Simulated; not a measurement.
# HfN: phonon dispersion

HfN, cubic, space group Fm3̄m (No. 225), a = 4.547 Å. The plot shows phonons computed with PBE by linear response on a 4 × 4 × 4 mesh of wavevectors, at the computed lattice constants. The density of states beside it is slightly smoothed. Dots mark the points of the path between which the lines are smooth curves.

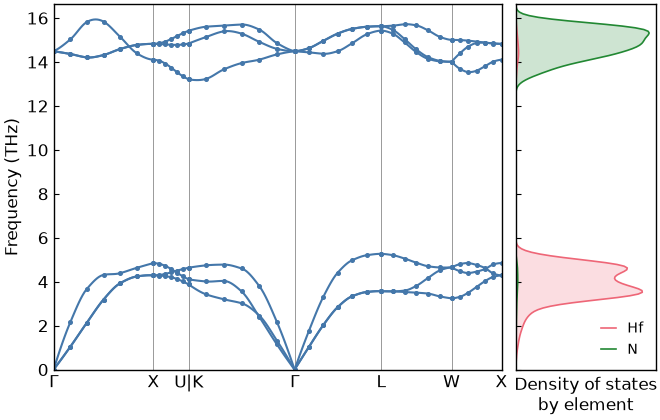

With two atoms in the primitive cell there are six branches, three of them acoustic. On the lines shown the spectrum ends at 15.84 THz, between X and Γ, about 50 % of the way from X. Between 5.27 and 13.21 THz there are no modes; this gap parts the acoustic from the optical branches. Hf has most of the kinetic energy under the gap (nearly 100 %), N over it (nearly 100 %). Along Γ–X, for example, the two lowest branches coincide: they are the transverse acoustic pair, which reaches 4.29 THz at X. At 300 K the thermal energy kT corresponds to 6.25 THz; the harmonic heat capacity then reaches 80 % of the classical 3R per mole of atoms. The zero-point energy comes to 58 meV per atom.

```
point                      frequencies (THz)
    Γ                  0.00 (3×), 14.49 (3×)
    X     4.29 (2×), 4.85, 14.10, 14.82 (2×)
 U, K  3.87, 4.11, 4.64, 13.21, 14.84, 15.42
    L     3.57 (2×), 5.27, 15.43, 15.63 (2×)
    W     3.24, 4.65 (2×), 14.02 (2×), 15.00
```

Measured cost: 23 s on 1 × NVIDIA GB200 (shared by up to 2 runs) with 16 threads of Arm Neoverse V2, shared host (DFPT phonons and electron-phonon coupling, PBE, HfN, 2 atoms, k-mesh 12×12×12, cutoff 420 eV, q-mesh 4×4×4, dense mesh 16×16×16).
